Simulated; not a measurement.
**Al2P+ (singlet): correlated methods under varied settings**

What do other methods and options give for Al2P+ (singlet) at this geometry, and how long do they take?

Method: the settings change from run to run; program: unnamed code, Gaussian basis.

27 further runs of the same task are left out: 6 for a known fault of the program, 7 that didn't finish, 14 set aside as unsound or not needed. Runs told in other sessions of the task aren't counted.

### Step 1. The geometry

The geometry is a PBE0/def2-TZVP stationary point (not a proven minimum) of the parent state, kept for this charge and spin.

3 atoms, charge 1, spin multiplicity 1.

Atoms are counted from 1 here; the program's logs count them from 0.

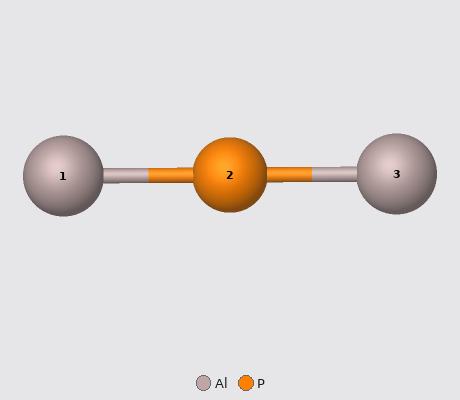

The structure; aluminium light grey, phosphorus orange; atoms are numbered from 1 in the order of the file.

Geometry (Å):

```xyz
3

Al    0.0000    0.0000    2.1997
P     0.0000    0.0000    0.0000
Al    0.0000    0.0000   -2.1997
```

### Step 2. CCSDT on UHF/6-31G

in.yaml

```yaml
crystal:
  periodic: [false, false, false]
  atoms:
    - {symbol: Al, position_ang: [0.000000, 0.000000, 2.199700]}
    - {symbol: P, position_ang: [0.000000, 0.000000, 0.000000]}
    - {symbol: Al, position_ang: [0.000000, 0.000000, -2.199700]}
basis:
  gaussian: {orbitals: 6-31G, point_charges: [{charge: -0.50, position_ang: [4.546, 0.360, -0.903]}]}
total_charge: 1
magnetization: {spin_polarized: true, initial_magnetization: 0}
hamiltonian: {pseudopotentials: {relativity: none}}
correlation: {method: ccsdt, electrons: outside_noble_gas}
scf: {lower_state_search: light}
output: {forces: true}
```

Run with:

```bash
$ dft run in.yaml --threads 1 --pin off --events-out ev --progress --plain --max-ram 2393MiB
```

What it wrote, shortened:

```text
Functional definition: HF
  name "HF"
  cite "Fock, Z. Phys. 61, 126 (1930) doi:10.1007/BF01340294"
  parent pbe
[...]
756 factors; integrals over basis functions are off by at most 8.9e-8 eV
[...]
mean field -22429.32566905 eV, -824.2625151947 hartree, gradient 2.4e-6 eV, S^2 1.096070; 30 other end points of the search recorded, 0 dependent functions left out
determinant -22429.32566905 eV, -824.2625151947 hartree, with singles and doubles -22432.36379762 eV, -824.3741643602 hartree
determinant -22429.24321229 eV, -824.2594849645 hartree, with singles and doubles -22432.28376167 eV, -824.3712230932 hartree
determinant -22428.97974265 eV, -824.2498026339 hartree, with singles and doubles -22432.09866035 eV, -824.3644207453 hartree
determinant -22428.12555899 eV, -824.2184119633 hartree, with singles and doubles -22431.31165891 eV, -824.3354989758 hartree
determinant -22427.84872111 eV, -824.2082383589 hartree, with singles and doubles -22432.25808433 eV, -824.3702794686 hartree
determinant -22427.04747291 eV, -824.1787930308 hartree, with singles and doubles -22430.27860337 eV, -824.2975348851 hartree
determinant -22427.00735325 eV, -824.1773186605 hartree, with singles and doubles -22430.33172400 eV, -824.2994870320 hartree
determinant -22426.98792752 eV, -824.1766047779 hartree, with singles and doubles -22429.43155078 eV, -824.2664062763 hartree
[...]
determinant -22425.85595909 eV, -824.1350057053 hartree, with singles and doubles -22429.53748914 eV, -824.2702994392 hartree
determinant -22425.83762603 eV, -824.1343319778 hartree, with singles and doubles -22430.30685332 eV, -824.2985730516 hartree
determinant -22429.32566905 eV, -824.2625151947 hartree, with singles and doubles -22432.36482276 eV, -824.3742020334 hartree
determinant -22429.24321229 eV, -824.2594849645 hartree, with singles and doubles -22432.28455933 eV, -824.3712524067 hartree
determinant -22428.97974265 eV, -824.2498026339 hartree, with singles and doubles -22432.16571569 eV, -824.3668849836 hartree
determinant -22427.84872111 eV, -824.2082383589 hartree, with singles and doubles -22432.25917390 eV, -824.3703195095 hartree
15 core orbitals not correlated: weight in the atoms' cores, before any rotation towards them, 1.000 or more for the frozen orbitals, at most 0.000 for the correlated occupied ones
reference -22427.84872111 eV, -824.2082383589 hartree; 5, 5 occupied and 19, 19 virtual orbitals, 756 factors
second order -3.67042251 eV of doubles, -0.00000000 eV of singles
cycle   1  -3.85410724 eV  change   -2.0e-1 eV  update   1.8e-1
[...]
cycle  28  -4.79858010 eV  change   -2.3e-7 eV  update   5.2e-7
WARN: these amplitudes may be one of several solutions (largest doubles amplitude 0.36, level shift 0.07 eV)
[...]
Total energy: -22432.64730121 eV, -824.3845829251 hartree
Atom 0 at     0.000000     0.000000     2.199700 Å, force     0.147242     0.011660     0.617646 eV/Å
Atom 1 at     0.000000     0.000000     0.000000 Å, force    -0.198430    -0.015714     0.080338 eV/Å
Atom 2 at     0.000000     0.000000    -2.199700 Å, force     0.264447     0.020942    -0.683632 eV/Å
Dipole moment:     0.124595     0.009867    -0.094099 e Å
```

Wall time 36 s (1 thread of Arm Neoverse V1, shared host); peak memory 0.29 GiB.

From the report: ⟨S²⟩ of the determinant 0.000 (pure singlet: 0.00); correlation -4.7986 eV; T1 0.059; largest double amplitude 0.36. The report flags that the cluster equations may have other roots.

### Step 3. CCSD on UHF/cc-pVDZ

in.yaml

```yaml
crystal:
  periodic: [false, false, false]
  atoms:
    - {symbol: Al, position_ang: [0.000000, 0.000000, 2.199700]}
    - {symbol: P, position_ang: [0.000000, 0.000000, 0.000000]}
    - {symbol: Al, position_ang: [0.000000, 0.000000, -2.199700]}
basis:
  gaussian: {orbitals: cc-pVDZ}
total_charge: 1
magnetization: {spin_polarized: true, initial_magnetization: 0}
correlation: {method: ccsd, electrons: outside_noble_gas}
output: {forces: true}
```

Same command.

What it wrote, shortened:

```text
Functional definition: HF
  name "HF"
  cite "Fock, Z. Phys. 61, 126 (1930) doi:10.1007/BF01340294"
  parent pbe
[...]
556 factors; integrals over basis functions are off by at most 7.0e-4 eV
[...]
mean field -22430.06664575 eV, -824.2897455862 hartree, gradient 5.4e-7 eV, S^2 1.115531; 29 other end points of the search recorded, 0 dependent functions left out
determinant -22430.06664575 eV, -824.2897455862 hartree, with singles and doubles -22435.48205588 eV, -824.4887582377 hartree
determinant -22429.82171620 eV, -824.2807445910 hartree, with singles and doubles -22435.32071683 eV, -824.4828291370 hartree
determinant -22428.98039806 eV, -824.2498267197 hartree, with singles and doubles -22434.30227015 eV, -824.4454019116 hartree
determinant -22428.92151093 eV, -824.2476626575 hartree, with singles and doubles -22434.33515623 eV, -824.4466104528 hartree
[...]
determinant -22428.65149830 eV, -824.2377398764 hartree, with singles and doubles -22435.42925362 eV, -824.4868177902 hartree
15 core orbitals not correlated: weight in the atoms' cores, before any rotation towards them, 1.000 or more for the frozen orbitals, at most 0.000 for the correlated occupied ones
reference -22430.06664575 eV, -824.2897455862 hartree; 5, 5 occupied and 34, 34 virtual orbitals, 556 factors
second order -4.45039169 eV of doubles, -0.00000000 eV of singles
cycle   1  -5.41554068 eV  change   -1.8e-6 eV  update   1.8e-6
[...]
cycle   4  -5.41554179 eV  change    2.4e-7 eV  update   1.7e-7
[...]
Total energy: -22435.48218754 eV, -824.4887630761 hartree
Atom 0 at     0.000000     0.000000     2.199700 Å, force    -0.000000     0.000000     2.348664 eV/Å
Atom 1 at     0.000000     0.000000     0.000000 Å, force     0.000000    -0.000000     0.000000 eV/Å
Atom 2 at     0.000000     0.000000    -2.199700 Å, force     0.000000    -0.000000    -2.348665 eV/Å
Dipole moment:     0.000000     0.000000     0.000000 e Å
```

It took 30 s on 1 thread of Arm Neoverse V1, shared host.

From the report: ⟨S²⟩ of the determinant 1.116 (pure singlet: 0.00); correlation -5.4155 eV; T1 0.029; largest double amplitude 0.08. The determinant of CCSD (⟨S²⟩ 1.12) is far from a pure spin state, so its energy mixes those of several spin states; that is harmless only where they are near-degenerate.

### Step 4. BCCD(T)/STO-3G

in.yaml

```yaml
crystal:
  periodic: [false, false, false]
  atoms:
    - {symbol: Al, position_ang: [0.000000, 0.000000, 2.199700]}
    - {symbol: P, position_ang: [0.000000, 0.000000, 0.000000]}
    - {symbol: Al, position_ang: [0.000000, 0.000000, -2.199700]}
basis:
  gaussian: {orbitals: STO-3G}
total_charge: 1
magnetization: {spin_polarized: false}
hamiltonian: {xc: {name: B3LYP}, pseudopotentials: {relativity: none}}
correlation: {method: bccd_t, electrons: outside_noble_gas}
```

The command is unchanged.

What it wrote, shortened:

```text
Functional definition: B3LYP
  name "B3LYP"
  cite "Stephens, Devlin, Chabalowski & Frisch, J. Phys. Chem. 98, 11623 (1994) doi:10.1021/j100096a001"
  cite "Becke, Phys. Rev. A 38, 3098 (1988) doi:10.1103/PhysRevA.38.3098"
  cite "Lee, Yang & Parr, Phys. Rev. B 37, 785 (1988) doi:10.1103/PhysRevB.37.785"
  cite "Vosko, Wilk & Nusair, Can. J. Phys. 58, 1200 (1980) doi:10.1139/p80-159"
[...]
283 factors; integrals over basis functions are off by at most 6.5e-6 eV
[...]
mean field -22210.14005488 eV, -816.2075924433 hartree, gradient 1.2e-6 eV, S^2 0.000000; 9 other end points of the search recorded, 0 dependent functions left out; unrestricted orbitals would lower it
unrestricted determinant -22170.27845587 eV, -814.7427056989 hartree, S^2 1.0802
15 core orbitals not correlated: weight in the atoms' cores, before any rotation towards them, 0.999 or more for the frozen orbitals, at most 0.000 for the correlated occupied ones
reference -22167.51151194 eV, -814.6410223848 hartree; 5, 5 occupied and 7, 7 virtual orbitals, 283 factors
second order -3.51130859 eV of doubles, -0.33484274 eV of singles
cycle   1  -3.75990179 eV  change    8.8e-2 eV  update   1.6e-1
[...]
cycle  20  -4.57472328 eV  change   -1.3e-6 eV  update   2.9e-6
perturbative correction -0.32379004 eV, -0.0118990644 hartree
Total energy: -22172.41002526 eV, -814.8210394289 hartree
```

Run time: 3.2 s. Hardware: 1 thread of Arm Neoverse V1, shared host.

From the report: correlation -4.8985 eV; largest double amplitude 0.49.

### Step 5. CCSDT(Q)/cc-pVDZ

in.yaml

```yaml
crystal:
  periodic: [false, false, false]
  atoms:
    - {symbol: Al, position_ang: [0.000000, 0.000000, 2.199700]}
    - {symbol: P, position_ang: [0.000000, 0.000000, 0.000000]}
    - {symbol: Al, position_ang: [0.000000, 0.000000, -2.199700]}
basis:
  gaussian: {orbitals: cc-pVDZ}
total_charge: 1
magnetization: {spin_polarized: false}
hamiltonian: {xc: {name: r2SCAN}, pseudopotentials: {relativity: scalar}}
correlation: {method: ccsdt_q, electrons: valence}
```

Launched as before.

What it wrote, shortened:

```text
Functional definition: r2SCAN
  name "r2SCAN"
  cite "Furness, Kaplan, Ning, Perdew & Sun, J. Phys. Chem. Lett. 11, 8208 (2020) doi:10.1021/acs.jpclett.0c02405"
  cite "Furness, Kaplan, Ning, Perdew & Sun, J. Phys. Chem. Lett. 11, 9248 (2020) doi:10.1021/acs.jpclett.0c03077"
  parent r2scan
[...]
1005 factors; integrals over basis functions are off by at most 1.4e-7 eV
[...]
mean field -22512.33515819 eV, -827.3130576547 hartree, gradient 4.6e-7 eV, S^2 0.000000; 7 other end points of the search recorded, 0 dependent functions left out; unrestricted orbitals would lower it
[...]
unrestricted determinant -22471.41977454 eV, -825.8094450388 hartree, S^2 1.1154
15 core orbitals not correlated: weight in the atoms' cores, before any rotation towards them, 1.000 or more for the frozen orbitals, at most 0.000 for the correlated occupied ones
reference -22469.51425975 eV, -825.7394186622 hartree; 5, 5 occupied and 34, 34 virtual orbitals, 1005 factors
second order -7.04457877 eV of doubles, -0.25828672 eV of singles
cycle   1  -6.63391607 eV  change   -1.9e-1 eV  update   1.5e-1
[...]
cycle  21  -7.73916403 eV  change    8.4e-8 eV  update   2.6e-7
perturbative correction -0.10865168 eV, -0.0039928754 hartree
WARN: these amplitudes may be one of several solutions (largest doubles amplitude 0.33, level shift 1.87 eV)
Total energy: -22477.36207546 eV, -826.0278205700 hartree
Relativity: scalar
```

Run time: 37 s. Hardware: 1 thread of Arm Neoverse V1, shared host; peak memory 0.4 GiB.

From the report: correlation -7.8478 eV; T1 0.011; largest double amplitude 0.33. The orbitals are Kohn-Sham ones, so correlation energy and T1 don't compare with those on Hartree-Fock orbitals. The report flags that the cluster equations may have other roots.

[end of part 1 of 2]
